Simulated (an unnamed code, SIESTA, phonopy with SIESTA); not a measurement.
# PbF2 (Fluorocronite): converging finite-displacement phonons

Aim: how the phonons of PbF2 (Fluorocronite) from displaced cells move with one setting, and at what cost.

Method: DFT PBE, scalar-relativistic, plane waves, PAW, in the unnamed code.

The database entry behind the starting cell differs from later determinations by our own check (0.1 to 0.3 % short, probably kX units), so it need not match the best structure at ambient conditions.

### Step 1. Starting point

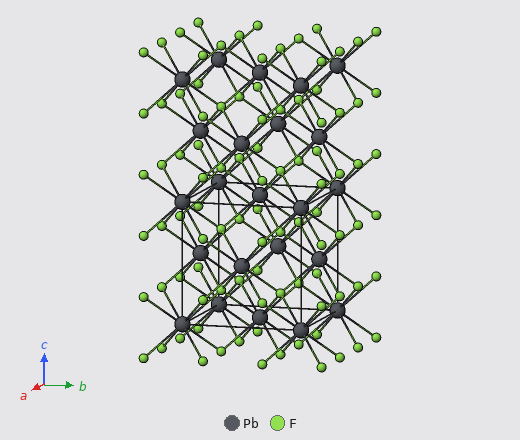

The starting structure, seen slightly off an axis (lead dark grey, fluorine green). 1×1×2 cells are drawn. This picture shows the conventional cell, with its axes. Some periodic images of atoms are drawn too.

### Step 2. A probe with smearing

A cheap run with smearing and empty bands tells whether the crystal has a gap, which sets the smearing width and the k meshes later on.

input.yaml reads:

```yaml
crystal:
  lattice:
    - [-2.96366, 0.0, 2.96366]
    - [0.0, 2.96366, 2.96366]
    - [-2.96366, 2.96366, 0.0]
  atoms:
    - { symbol: Pb, position: [0.0, 0.0, 0.0] }
    - { symbol: F, position: [0.75, 0.75, 0.75] }
    - { symbol: F, position: [0.25, 0.25, 0.25] }
kpoints:
  mp_grid: { grid: [6, 6, 6] }
hamiltonian:
  xc: pbe
scf:
  occupations: { method: gaussian, width: 0.1 }
output:
  forces: true
  stress: true
  eigenvalues: true
```

The run is started by

```sh
$ dft run input.yaml --threads 2 --pin off --max-ram 5120MiB --backend cpu --events-out ev --progress --plain --runs-dir out
```

Numbers of over 12 decimals in the logs are rounded to 6 here.

Output:

```text
Engine: dft, aarch64-unknown-linux-gnu
Pseudopotentials: kind: paw
Pseudopotential: Pb, paw, valence charge 14, recommended cutoff 420 eV (normal), Pb.paw
Pseudopotential: F, paw, valence charge 7, recommended cutoff 420 eV (normal), F.paw
Functional definition: PBE
  parameter kappa = 0.804
  parameter beta = 0.066725
  exchange = pbe_x(kappa = kappa, mu = beta*pi^2/3)
  correlation = pbe_c(beta = beta)
Crystal: 3 atoms, lattice volume = 52.061 Å³
Basis set: ecut = 420 eV, 965 PW (Γ), exchange–correlation on 60×60×60 points (8 copies of the dense FFT grid, shifted against one another)
Bands: 18, of which v1, the nominal top of the filled ones, is band 14 counted from 1 (13 counted from 0)
Symmetry: 48 space group operations
Space group: Fm-3m (ITA 225), of the structure as read, at distance tolerance 3.7e-5 Å
k-points: 16 of 216
Non-local potential: Pb, projectors of the file, l = 0: 2, l = 1: 2, l = 2: 2, l = 3: 2
[...]
E_ewald      = -2148.900692
  E_smearing   = -0.000000  (= −TS)
  E_closure    = 0.000000  (closes the sum)
  Σ components = -13524.695874   (vs F -13524.695874, Δ=0.00e0)
--- Forces (eV/Å), atoms counted from 1 ---
  atom   1  Pb     0.00000000    -0.00000000    -0.00000000
  atom   2  F      0.00000000     0.00000000    -0.00000000
  atom   3  F      0.00000000    -0.00000000    -0.00000000
  max |Σ_I F_I| component: 2.31e-17 eV/Å
--- Stress (GPa, compression-positive) ---
        2.684718       0.000000      -0.000000
        0.000000       2.684718      -0.000000
       -0.000000      -0.000000       2.684718
  P = ⅓ Tr σ = 2.6847 GPa (26.847 kbar)
--- Band table (eV; the first three rows and the last of 16) ---
  k-point 0: bands = [... 10 lower, 2.5482, 3.0425, 3.0425, 3.0425, 11.8064, 11.8064, 11.8064, 15.6756]
  k-point 1: bands = [... 10 lower, 2.4948, 3.0005, 3.0005, 3.6894, 11.0053, 12.0244, 12.0244, 17.0767]
  k-point 2: bands = [... 10 lower, 2.3925, 2.9166, 2.9166, 4.6028, 10.2492, 12.4705, 12.4705, 18.2358]
  k-point 15: bands = [... 10 lower, 2.8577, 3.4101, 3.5173, 4.9949, 10.2831, 11.9400, 12.5905, 14.8767]
[key lines of the parts left out:]
SCF converged after 6 iterations
Free energy (F): -13524.695874 eV
Fermi energy:    7.230808 eV
```

The job ended after 1 s (2 threads of Arm Neoverse N1, shared host; peak memory 0.28 GiB).

Numbers from this step:

| Property | Result |
| --- | --- |
| pressure | 2.685 GPa |
| gap on the k-mesh | 4.442 eV |
| volume per atom | 17.35 Å³ |

A gap of 4.4 eV opens on this mesh, so the crystal is taken as an insulator; the start stands at 2.7 GPa.

### Step 3. Relaxing the cell and atoms

Harmonic phonons need atoms free of forces, and the cell at zero pressure is wanted, so the reference level first brings cell and atoms to rest.

input.yaml, the sections that differ from step 2:

```yaml
scf:
  occupations: { method: gaussian, width: 0.02 }
output:
  forces: true
  stress: true
  eigenvalues: true
  write_density: true
  write_potential: true
  elf: true
  volumetric_format: npy
relax:
  adjacent_minimum: "off"
  f_tol: 0.005
  max_steps: 80
  cell: { stress_tol: 0.05 }
# crystal, kpoints, hamiltonian: as in step 2
```

Output:

```text
[...]
Crystal: 3 atoms, lattice volume = 52.061 Å³
Basis set: ecut = 420 eV, 965 PW (Γ), exchange–correlation on 60×60×60 points (8 copies of the dense FFT grid, shifted against one another)
Bands: 18, of which v1, the nominal top of the filled ones, is band 14 counted from 1 (13 counted from 0)
Symmetry: 48 space group operations
[...]
k-points: 16 of 216
[...]
SCF iter   1: F=—  HF=-13524.696087 eV  |F-HF|=—  |Δ(HF+E_count)|=         —  Δρ=4.62e-4  dr2=4.51e-5  ethr=1.77e-3  ⟨swp⟩=6.0  Hψ=1421  notcnv=0
[...]
SCF iter   6: F=-13524.695874 eV  HF=-13524.695874 eV  |F-HF|=3.49e-9  |Δ(HF+E_count)|=   1.00e-7  Δρ=2.08e-6  dr2=9.77e-10  ethr=3.57e-10  ⟨swp⟩=8.8  Hψ=1902  notcnv=0
SCF 1 converged in 6 iterations: F = -13524.695874 eV  dr2 = 9.77e-10
[...]
relax step   1: F+E_penalty+E_count = -13524.69587416 eV  Δ(F+E_penalty+E_count) = +0.000e0 eV  max|allowed force component| = 2.005e-17 eV/Å  Δτ_max = 0.0000 Å  P = +2.685 GPa  Ω = 52.061 Å³  (6 SCF iters, dr2 threshold 1.00e-7 eV, accepted)
[...]
relax step   2: F+E_penalty+E_count = -13524.69054123 eV  Δ(F+E_penalty+E_count) = +5.333e-3 eV  max|allowed force component| = 6.630e-17 eV/Å  Δτ_max = 0.0000 Å  P = -2.081 GPa  Ω = 55.392 Å³  energy of the carried Pulay correction = -9.336e-3 eV  (6 SCF iters, dr2 threshold 3.00e-7 eV, accepted)
[...]
relax step   4: F+E_penalty+E_count = -13524.70525220 eV  Δ(F+E_penalty+E_count) = -1.894e-4 eV  max|allowed force component| = 6.630e-17 eV/Å  Δτ_max = 0.0000 Å  P = -0.002 GPa  Ω = 53.825 Å³  energy of the carried Pulay correction = -5.017e-3 eV  (5 SCF iters, dr2 threshold 1.96e-8 eV, accepted)
[...]
relax step   6: F+E_penalty+E_count = -13524.71163879 eV  Δ(F+E_penalty+E_count) = +3.435e-4 eV  max|allowed force component| = 8.018e-17 eV/Å  Δτ_max = 0.0000 Å  P = +0.020 GPa  Ω = 54.000 Å³  energy of the carried Pulay correction = -4.885e-4 eV  (5 SCF iters, dr2 threshold 1.52e-7 eV, accepted)
[...]
relax step   7: F+E_penalty+E_count = -13524.71171568 eV  Δ(F+E_penalty+E_count) = -7.689e-5 eV  max|allowed force component| = 6.630e-17 eV/Å  Δτ_max = 0.0000 Å  P = +0.026 GPa  Ω = 54.000 Å³  stress off target by 2.63e-2 GPa  SCF on the basis re-selected at this cell (its energy is not comparable with the rows above)  (5 SCF iters)
[...]
SCF converged after 5 iterations
Free energy (F): -13524.711716 eV
[...]
Internal energy: -13524.711716 eV  (E = F + TS)
E sigma→0 (E₀):  -13524.711716 eV
Fermi energy:    6.682848 eV
[...]
--- Stress (GPa, compression-positive) ---
        0.026276      -0.000000      -0.000000
        0.000000       0.026276       0.000000
       -0.000000       0.000000       0.026276
  P = ⅓ Tr σ = 0.0263 GPa (0.263 kbar)
--- Band table (eV; the first three rows and the last of 16) ---
  k-point 0: bands = [... 10 lower, 2.2284, 2.7145, 2.7145, 2.7145, 11.2121, 11.2121, 11.2121, 15.0248]
  k-point 1: bands = [... 10 lower, 2.1825, 2.6725, 2.6725, 3.2865, 10.4368, 11.4128, 11.4128, 16.3770]
  k-point 2: bands = [... 10 lower, 2.0934, 2.5879, 2.5879, 4.1106, 9.6969, 11.8212, 11.8212, 17.5510]
  k-point 15: bands = [... 10 lower, 2.5343, 3.0664, 3.1597, 4.4428, 9.7006, 11.2949, 11.9592, 14.3326]
--- Relaxed structure (5 steps of the walk, 5 accepted, 2 SCFs on fresh bases) ---
  F+E_penalty+E_count = -13524.71171568 eV   max|allowed force component| = 6.630e-17 eV/Å   (the final SCF, on the basis selected at the relaxed cell)
  cell:  # Å, volume = 54.0000 Å³
    - [-2.999999, 0, 2.999999]
    - [0, 2.999999, 2.999999]
    - [-2.999999, 2.999999, 0]
  atoms:
    - { symbol: Pb, position: [0, 0, 0] }
    - { symbol: F, position: [0.75, 0.75, 0.75] }
    - { symbol: F, position: [0.25, 0.25, 0.25] }
```

Run time: 7.7 s. Hardware: 2 threads; peak memory 0.3 GiB.

Relaxation path:

```csv
step,energy less that of the first step (eV),largest force component (eV/Å),pressure (GPa),volume (Å³)
1,0.0000,0.0000,2.68,52.06
2,0.0053,0.0000,-2.08,55.39
3,-0.0092,0.0000,-0.09,53.89
4,-0.0094,0.0000,0.00,53.83
5*,-0.0161,0.0000,0.25,53.83
6,-0.0158,0.0000,0.02,54.00
7*,-0.0158,0.0000,0.03,54.00
```

Relaxation steps marked * repeat the geometry before them on a plane-wave basis chosen anew for their cell, so energy and pressure can jump there.

Forces are held to the 48 operations that the run works with; a distortion that breaks them can't arise in this run.

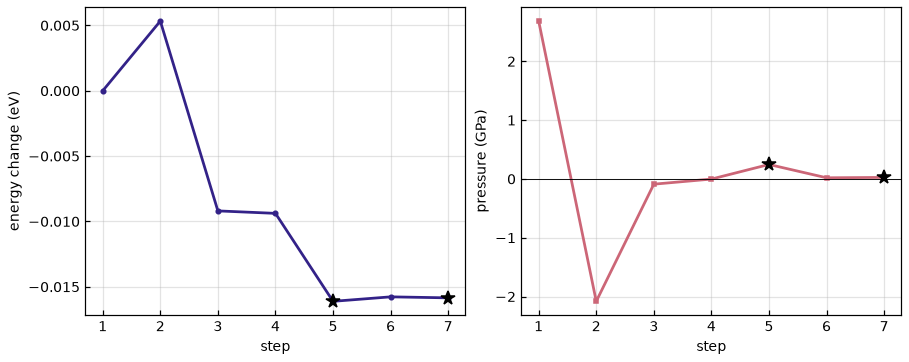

Energy and pressure along the relaxation. Stars mark steps on a basis chosen anew.

```csv
"conventional cell, symmetrised",before,after,change
a (Å),5.927,6.000,+1.2 %
b (Å),5.927,6.000,+1.2 %
c (Å),5.927,6.000,+1.2 %
volume (Å³/atom),17.35,18.00,+3.7 %
```

Final coordinates:

```xyz
3
Lattice="-3.0000 0.0000 3.0000 0.0000 3.0000 3.0000 -3.0000 3.0000 0.0000" Properties=species:S:1:pos:R:3 pbc="T T T"
Pb    0.0000    0.0000    0.0000
F    -4.5000    4.5000    4.5000
F    -1.5000    1.5000    1.5000
```

Numbers from this step:

```yaml
pressure: 0.02628 GPa
gap_on_the_k_mesh: 4.433 eV
volume_per_atom: 18.00 Å³
```

### Step 4. Tight relaxation

Linear response wants forces and stress near zero, so the relaxation is tightened. Mesh or smearing change with it, which can move the cell a little.

input.yaml reads:

```yaml
crystal:
  lattice:
    - [-2.9999991638, 0.0, 2.9999991638]
    - [0.0, 2.9999991638, 2.9999991638]
    - [-2.9999991638, 2.9999991638, 0.0]
  atoms:
    - { symbol: Pb, position: [0.0, 0.0, 0.0] }
    - { symbol: F, position: [0.75, 0.75, 0.75] }
    - { symbol: F, position: [0.25, 0.25, 0.25] }
kpoints:
  mp_grid: { grid: [6, 6, 6] }
hamiltonian:
  xc: pbe
scf:
  occupations: { method: fixed }
output:
  forces: true
  stress: true
  eigenvalues: true
relax:
  adjacent_minimum: "off"
  f_tol: 0.001
  max_steps: 60
  cell: { stress_tol: 0.01 }
```

Output:

```text
[...]
Crystal: 3 atoms, lattice volume = 54.000 Å³
Basis set: ecut = 420 eV, 1067 PW (Γ), exchange–correlation on 60×60×60 points (8 copies of the dense FFT grid, shifted against one another)
Bands: 18, of which v1, the nominal top of the filled ones, is band 14 counted from 1 (13 counted from 0)
Symmetry: 48 space group operations
[...]
k-points: 16 of 216
[...]
SCF iter   1: F=—  HF=-13524.712673 eV  |F-HF|=—  |Δ(HF+E_count)|=         —  Δρ=5.02e-4  dr2=6.32e-5  ethr=1.77e-3  ⟨swp⟩=4.8  Hψ=1227  notcnv=0  defer=26
[...]
SCF iter   6: F=-13524.711716 eV  HF=-13524.711716 eV  |F-HF|=4.91e-10  |Δ(HF+E_count)|=   1.14e-7  Δρ=4.09e-6  dr2=3.73e-9  ethr=3.57e-10  ⟨swp⟩=8.8  Hψ=1419  notcnv=0
SCF 1 converged in 6 iterations: F = -13524.711716 eV  dr2 = 3.73e-9
[...]
relax step   1: F+E_penalty+E_count = -13524.71171568 eV  Δ(F+E_penalty+E_count) = +0.000e0 eV  max|allowed force component| = 1.079e-17 eV/Å  Δτ_max = 0.0000 Å  P = +0.026 GPa  Ω = 54.000 Å³  (6 SCF iters, dr2 threshold 1.00e-7 eV, accepted)
[...]
relax step   2: F+E_penalty+E_count = -13524.71160933 eV  Δ(F+E_penalty+E_count) = +1.063e-4 eV  max|allowed force component| = 8.018e-17 eV/Å  Δτ_max = 0.0000 Å  P = -0.024 GPa  Ω = 54.037 Å³  energy of the carried Pulay correction = -1.066e-4 eV  (5 SCF iters, dr2 threshold 1.74e-9 eV, accepted)
[...]
relax step   4: F+E_penalty+E_count = -13524.71184980 eV  Δ(F+E_penalty+E_count) = -1.880e-4 eV  max|allowed force component| = 6.785e-17 eV/Å  Δτ_max = 0.0000 Å  P = +0.003 GPa  Ω = 54.019 Å³  stress off target by 2.97e-3 GPa  SCF on the basis re-selected at this cell (its energy is not comparable with the rows above)  (6 SCF iters)
[...]
SCF converged after 6 iterations
Free energy (F): -13524.711850 eV
[...]
Internal energy: -13524.711850 eV  (E = F + TS)
E sigma→0 (E₀):  -13524.711850 eV
Fermi energy:    4.461431 eV
[...]
--- Stress (GPa, compression-positive) ---
        0.002968      -0.000000      -0.000000
       -0.000000       0.002968       0.000000
       -0.000000       0.000000       0.002968
  P = ⅓ Tr σ = 0.0030 GPa (0.030 kbar)
--- Band table (eV; the first three rows and the last of 16) ---
  k-point 0: bands = [... 10 lower, 2.2253, 2.7113, 2.7113, 2.7113, 11.2064, 11.2064, 11.2064, 15.0185]
  k-point 1: bands = [... 10 lower, 2.1795, 2.6693, 2.6693, 3.2827, 10.4312, 11.4069, 11.4069, 16.3702]
  k-point 2: bands = [... 10 lower, 2.0906, 2.5848, 2.5848, 4.1059, 9.6915, 11.8149, 11.8149, 17.5443]
  k-point 15: bands = [... 10 lower, 2.5312, 3.0631, 3.1563, 4.4376, 9.6949, 11.2886, 11.9530, 14.3274]
--- Relaxed structure (3 steps of the walk, 3 accepted, 1 SCFs on fresh bases) ---
[...]
cell:  # Å, volume = 54.0195 Å³
    - [-3.000360, 0, 3.000360]
    - [0, 3.000360, 3.000360]
    - [-3.000360, 3.000360, 0]
  atoms:
    - { symbol: Pb, position: [0, 0, 0] }
    - { symbol: F, position: [0.750000, 0.750000, 0.750000] }
    - { symbol: F, position: [0.25, 0.25, 0.25] }
```

The job ended after 4.1 s (2 threads; peak memory 0.29 GiB; 7.4 s of CPU time).

Little changed from the start: no atom moved by 0.005 Å and no cell edge by 0.1 %.

Worked out from the results:

```yaml
pressure: 0.002968 GPa
gap_on_the_k_mesh: 4.432 eV
volume_per_atom: 18.01 Å³
```

The pressure is down to 0.003 GPa, small enough for phonons.

[end of part 1 of 2]

[Host names and launcher messages were left out of these logs when they were recorded.]

[Logs are printed without paths, hosts, clocks, repeated set-up lines and the standing remarks that a program may print on its own settings, such as how far it seeks lower states.]

[Hosts, paths, dates, database ids (printed as entryN), source tags and the programs' standing remarks are cut or masked in the printed files.]
